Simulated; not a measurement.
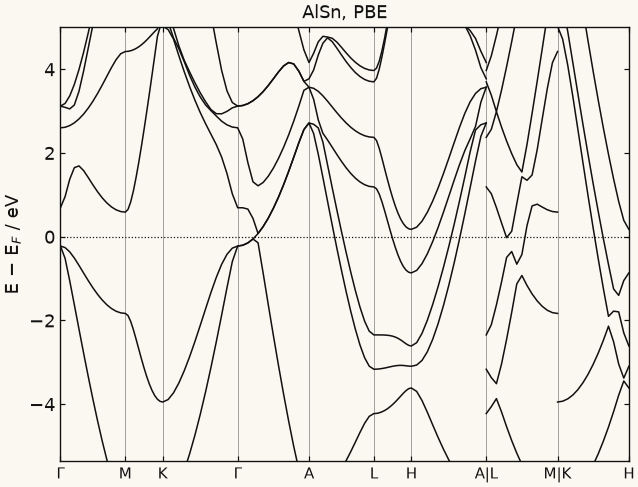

Band structure. Energies are counted from the Fermi level.

Which Bravais lattice do the labels of the path belong to?

A hexagonal (primitive) lattice: the path Γ–M–K–Γ–A–L–H–A|L–M|K–H runs through the special points of its Brillouin zone.

Input of the run:

```yaml
crystal:
  lattice:
    - [4.1981056157, 0.0, 0.0]
    - [-2.0990528078, 3.6356661109, 0.0]
    - [0.0, 0.0, 3.306847]
  atoms:
    - { symbol: Sn, position: [0.3333333333, 0.6666666667, 0.5] }
    - { symbol: Al, position: [0.0, 0.0, 0.0] }
hamiltonian:
  xc: pbe
  pseudopotentials: { kind: paw }
kpoints:
  mp_grid: { grid: [7, 7, 8] }
  band_path:
    path:
      - [[0.0, 0.0, 0.0], [0.5, 0.0, 0.0], [0.3333333333, 0.3333333333, 0.0], [0.0, 0.0, 0.0], [0.0, 0.0, 0.5], [0.5, 0.0, 0.5], [0.3333333333, 0.3333333333, 0.5], [0.0, 0.0, 0.5]]
      - [[0.5, 0.0, 0.5], [0.5, 0.0, 0.0]]
      - [[0.3333333333, 0.3333333333, 0.0], [0.3333333333, 0.3333333333, 0.5]]
    npoints: 14
scf:
  occupations: { method: fermi_dirac, width: 0.05 }
  n_extra_bands: 6
output:
  forces: true
  stress: true
  eigenvalues: true
  fatbands: true
```

System: AlSn, space group P-6m2 (No. 187), 2 atoms in the cell.

PBE, built-in PAW, no spin polarisation, no spin-orbit coupling, 7×7×8 k mesh, 420 eV cutoff, Fermi-Dirac smearing of 0.05 eV.

Metal, semiconductor or insulator?

A metal: bands cross the Fermi level along this path.

Spin-orbit coupling is left out, which matters for Sn. The k mesh is thin for a metal, so its Fermi level is uncertain. The cell comes from a database of computed structures, and whether it is the stable form of this composition wasn't checked. Bands are joined in order of energy, so crossings between the computed points show as kinks or gaps.

Cost: the PBE band structure behind this (2 atoms in its input) needed 1.7 s of wall time on 2 threads of AMD EPYC 9R45 (Zen 5), with a peak memory of 0.39 GiB. Launch command: `dft run input.yaml --threads 2 --pin off --max-ram 5632MiB --backend cpu --events-out ev --progress --plain --runs-dir out`. The host was shared, and the program was a development build.
